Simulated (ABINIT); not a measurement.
# MgO (P6_3mc): G0W0 with ABINIT, start to end, part 3 of 3

Wanted: ground state, empty states, screening and self-energy for MgO (P6_3mc).

ABINIT 10.8.3; LDA and many-body steps on it, plane waves. Known limits of the many-body steps: not at the basis limit; coarse k mesh.

So far. Step 4 (Empty states on the mesh, 3×3×4 mesh, 251 bands): On this mesh the gap is 3.379 eV. Step 5 (Screening, 3×3×4 mesh, 243 bands, screening to 244.9 eV): Local fields lower ε∞ by 8 %. On a Γ-centred mesh this coarse the value itself is usually too large, while a short band sum pulls it down.

**6. Self-energy, 3×3×4 mesh, 243 bands, screening to 244.9 eV**

The self-energy is evaluated for the states that the input lists, and the levels follow from it, in one-shot runs by the linearised quasiparticle equation.

This step: G0W0 on LDA, plane waves, norm-conserving pseudopotentials.

Input file run.abi:

```
acell 3*1.0 Angstrom
rprim 
  3.307786986490 0.000000000027 0.000000000000
  -1.653893493269 2.864627560595 0.000000000000
  0.000000000000 0.000000000000 4.982881670000
ntypat 2
znucl 12 8
natom 4
typat 1 1 2 2
xred 
  0.333333333333 0.666666666667 0.002159740000
  0.666666666667 0.333333333333 0.502159740000
  0.333333333333 0.666666666667 0.402440260000
  0.666666666667 0.333333333333 0.902440260000
pp_dirpath "pseudos"
pseudos "Mg.upf, O.upf"
ecut 38
ngkpt 3 3 4
nshiftk 1
shiftk 0 0 0
kptopt 1
chksymbreak 0
istwfk *1
occopt 1
irdwfk 1
optdriver 4
nband 243
gwcalctyp 0
ecutsigx 38
symsigma 1
nkptgw 2
kptgw 
  0.0000000000 0.0000000000 0.0000000000
  0.0000000000 0.0000000000 0.5000000000
bdgw 
  14 18
  13 18
ecuteps 9
irdscr 1
ppmodel 1
indata_prefix "in"
outdata_prefix "out"
tmpdata_prefix "tmp"
```

Command:

```sh
$ OMP_NUM_THREADS=1 mpirun -n 8 abinit run.abi > log
```

Numbers of over 12 decimals in the logs are rounded to 6 here.

The log of the run:

```text
.Version 10.8.3 of ABINIT. v10.8.2 released Aug 2026.

 Symmetries : space group P6_3 m c (#186); Bravais hP (primitive hexag.)
[... echo of the input left out ...]
== DATASET  1 ==================================================================
-   mpi_nproc: 8, omp_nthreads: 1 (-1 if OMP is not activated)

--- !DatasetInfo
iteration_state: {dtset: 1, }
dimensions: {natom: 4, nkpt: 9, mband: 243, nsppol: 1, nspinor: 1, nspden: 1, mpw: 3588, }
cutoff_energies: {ecut:  38.0, pawecutdg:  -1.0, }
electrons: {nelect:   3.20000000E+01, charge:   0.00000000E+00, occopt:   1.00000000E+00, tsmear:   1.00000000E-02, }

 SIGMA: Calculation of the GW corrections

 Based on a program developped by R.W. Godby, V. Olevano, G. Onida, and L. Reining.
 Incorporated in ABINIT by V. Olevano, G.-M. Rignanese, and M. Torrent.
.Using double precision arithmetic ; gwpc =  8

[... cell and pseudopotentials left out ...]
--------------------------------------------------------------------------------

 ==== K-mesh for the wavefunctions ====
 Number of points in the irreducible wedge :     9
[... list of points left out ...]
 Together with 12 symmetry operations and time-reversal symmetry
 yields    36 points in the full Brillouin Zone.

 ==== Q-mesh for screening function ====
 Number of points in the irreducible wedge :     9
[... list of points left out ...]
 Together with 12 symmetry operations and time-reversal symmetry
 yields    36 points in the full Brillouin Zone.

 vcoul_init : cutoff-mode = AUXILIARY_FUNCTION
 q-points for optical limit:   1
     1)      0.000010    0.000020    0.000030
 setmesh: FFT mesh size selected  =    32x   32x   54
          total number of points  =        55296

 Number of electrons calculated from density =   32.0000; Expected =   32.0000
 average of density, n =  0.100431
 r_s =    1.3346
 omega_plasma =   30.5696 [eV]

 === KS Band Gaps ===
  >>>> For spin  1
   Minimum direct gap =   3.3793 [eV], located at k-point      :   0.0000  0.0000  0.0000
   Fundamental gap    =   3.3793 [eV], Top of valence bands at :   0.0000  0.0000  0.0000
                                       Bottom of conduction at :   0.0000  0.0000  0.0000
 SIGMA fundamental parameters:
 PLASMON POLE MODEL  1
 number of plane-waves for SigmaX                 3549
 number of plane-waves for SigmaC and W            439
 number of plane-waves for wavefunctions          3549
 number of bands                                   243
 number of independent spin polarizations            1
 number of spinorial components                      1
 number of k-points in IBZ                           9
 number of q-points in IBZ                           9
 number of symmetry operations                      12
 number of k-points in BZ                           36
 number of q-points in BZ                           36
 number of frequencies for dSigma/dE                 9
 frequency step for dSigma/dE [eV]                0.25
 number of omega for Sigma on real axis              0
 max omega for Sigma on real axis  [eV]           0.00
 zcut for avoiding poles [eV]                     0.10

 EPSILON^-1 parameters (SCR file):
 dimension of the eps^-1 matrix on file            439
 dimension of the eps^-1 matrix used               439
 number of plane-waves for wavefunctions          3549
 number of bands                                   243
 number of q-points in IBZ                           9
 number of frequencies                               2
 number of real frequencies                          1
 number of imag frequencies                          1

 matrix elements of self-energy operator (all in [eV])

 Perturbative Calculation

--- !SelfEnergy_ee
iteration_state: {dtset: 1, }
kpoint     : [   0.000,    0.000,    0.000, ]
spin       : 1
KS_gap     :    3.379
QP_gap     :    5.668
Delta_QP_KS:    2.288
data: !SigmaeeData |
     Band     E0 <VxcDFT>   SigX SigC(E0)      Z dSigC/dE  Sig(E)    E-E0       E
       14   1.542 -19.106 -24.535   3.807   0.790  -0.266 -20.388  -1.282   0.260
       15   1.542 -19.106 -24.535   3.807   0.790  -0.266 -20.388  -1.282   0.260
       16   1.988 -19.452 -24.498   3.595   0.792  -0.263 -20.601  -1.149   0.839
       17   5.367 -11.255  -6.887  -3.036   0.855  -0.169 -10.116   1.139   6.507
       18  10.323 -11.129  -5.519  -3.823   0.855  -0.169  -9.601   1.528  11.851

--- !SelfEnergy_ee
iteration_state: {dtset: 1, }
kpoint     : [   0.000,    0.000,    0.500, ]
spin       : 1
KS_gap     :    6.495
QP_gap     :    9.172
Delta_QP_KS:    2.677
data: !SigmaeeData |
     Band     E0 <VxcDFT>   SigX SigC(E0)      Z dSigC/dE  Sig(E)    E-E0       E
       13   1.365 -18.976 -24.465   3.837   0.790  -0.267 -20.280  -1.304   0.061
       14   1.365 -18.976 -24.465   3.837   0.790  -0.267 -20.280  -1.304   0.061
       15   1.365 -18.976 -24.465   3.837   0.790  -0.267 -20.280  -1.304   0.061
       16   1.365 -18.976 -24.465   3.837   0.790  -0.267 -20.280  -1.304   0.061
       17   7.860 -13.022  -8.208  -3.180   0.841  -0.190 -11.648   1.373   9.233
       18   7.860 -13.022  -8.208  -3.180   0.841  -0.190 -11.648   1.373   9.233

== END DATASET(S) ==============================================================
================================================================================

 -outvars: echo values of variables after computation  --------
           etotal      0.0000000000E+00
            nband         243
             nkpt           9
          spgroup         186
 [... the other variables as echoed above ...]

 Calculation completed.
```

Run time: 24 s. Hardware: 8 MPI ranks of Arm Neoverse V2, shared host; peak memory 2.3 GiB.

Numbers from this step:

- G0W0 gap on the points computed: 5.668 eV
- starting gap on the mesh: 3.379 eV
- k of the valence top: 0, 0, 0
- k of the conduction bottom: 0, 0, 0
- Z at the valence top: 0.792
- Z at the conduction bottom: 0.855
- least direct G0W0 gap on the computed points: 5.668 eV

The gap on the mesh goes from 3.38 eV to 5.67 eV, a correction of +2.29 eV.

Limits: finite bands, cutoff and mesh; coarse k mesh. v1 is the top filled band, c1 the lowest empty one. The levels before and after the correction (eV, zero at the valence-band top of each column):

|  | conduction bottom | valence top |
| --- | --- | --- |
| Kohn-Sham | 3.38 | 0.00 |
| G0W0 | 5.67 | 0.00 |

|  | level | energy (eV) |
| --- | --- | --- |
| Kohn-Sham | Γ v3-v2 | -0.446 |
| Kohn-Sham | Γ v1 | 0.000 |
| Kohn-Sham | Γ c1 | 3.379 |
| Kohn-Sham | Γ c2 | 8.335 |
| G0W0 | Γ v3-v2 | -0.579 |
| G0W0 | Γ v1 | 0.000 |
| G0W0 | Γ c1 | 5.668 |
| G0W0 | Γ c2 | 11.012 |

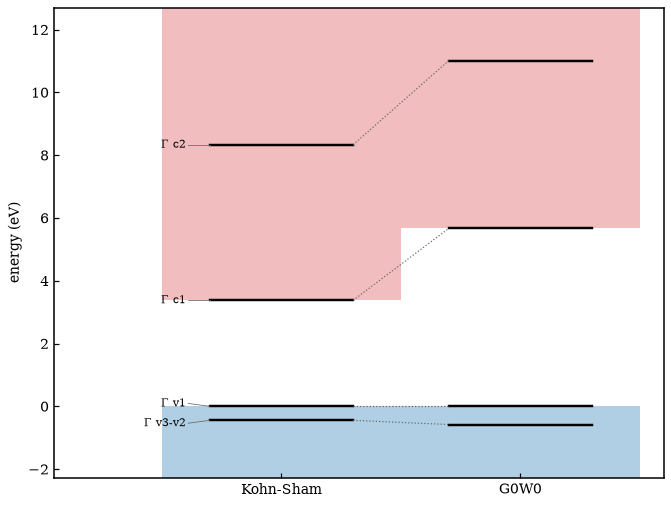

Levels before and after the correction. Shaded: valence and conduction bands.

**7. Where the time went**

Times are wall times on 8 MPI ranks of Arm Neoverse V2, shared host, good to a factor of about two.

| step | time | share | memory (GiB) |
| --- | --- | --- | --- |
| ground state | 8.1 s | 6 % | 0.57 |
| bands along the symmetry lines | 9.4 s | 7 % | 0.59 |
| empty states on the mesh | 52 s | 36 % | 5.9 |
| screening | 51 s | 35 % | 2.0 |
| self-energy | 24 s | 17 % | 2.3 |

**8. What came out**

| Quantity | Value |
| --- | --- |
| LDA gap | 3.38 eV, direct |
| G0W0 gap on the mesh | 5.67 eV |
| GW settings | 3×3×4 mesh, 243 bands, screening to 244.9 eV, Godby-Needs plasmon pole |
| known limits | not at the basis limit; coarse k mesh |

**Reading.** G0W0 moves the gap on the mesh from 3.38 eV to 5.67 eV (+2.29 eV), with Z of 0.79 and 0.85 at the edges. Local fields lower the RPA ε∞ on this mesh from 3.34 to 3.08; a Γ-centred mesh this coarse tends to raise both, most where the direct gap is narrow, while a short band sum lowers them. Only 2 of the mesh's irreducible points were corrected, so a valley elsewhere could overtake. Bands and cutoff are finite, so the gap is not at the basis limit. The miss can reach some tenths of an eV and take either sign; the mesh is an error of its own. In the G0W0 run levels were corrected at 2 k points alone, so a gap called «on the mesh» is the least over those, and an edge elsewhere would be missed. The 3×3×4 mesh is coarse for this cell, which bears on the long-range parts of exchange and screening.

[Paths, hosts, dates, memory and timing lines, banners, echoed tables and standing remarks are left out of the program output.]

[Logs are printed without paths, hosts, clocks, repeated set-up lines and the standing remarks that a program may print on its own settings, such as how far it seeks lower states.]

[Runs of the session that timed out or met a known fault of the program may be left out.]

[Hosts, paths, dates, database ids (printed as entryN), source tags and the programs' standing remarks are cut or masked in the printed files.]

[G0W0 gaps are taken among the corrected bands and points alone; a level outside them can change the order at an edge.]

[Where the unnamed code stands beside ABINIT at settings called matched, ABINIT's density can come from a denser mesh and the files from another edition; pairs whose starting gaps differed by over 0.03 eV were left out, so agreement reads better than it is.]
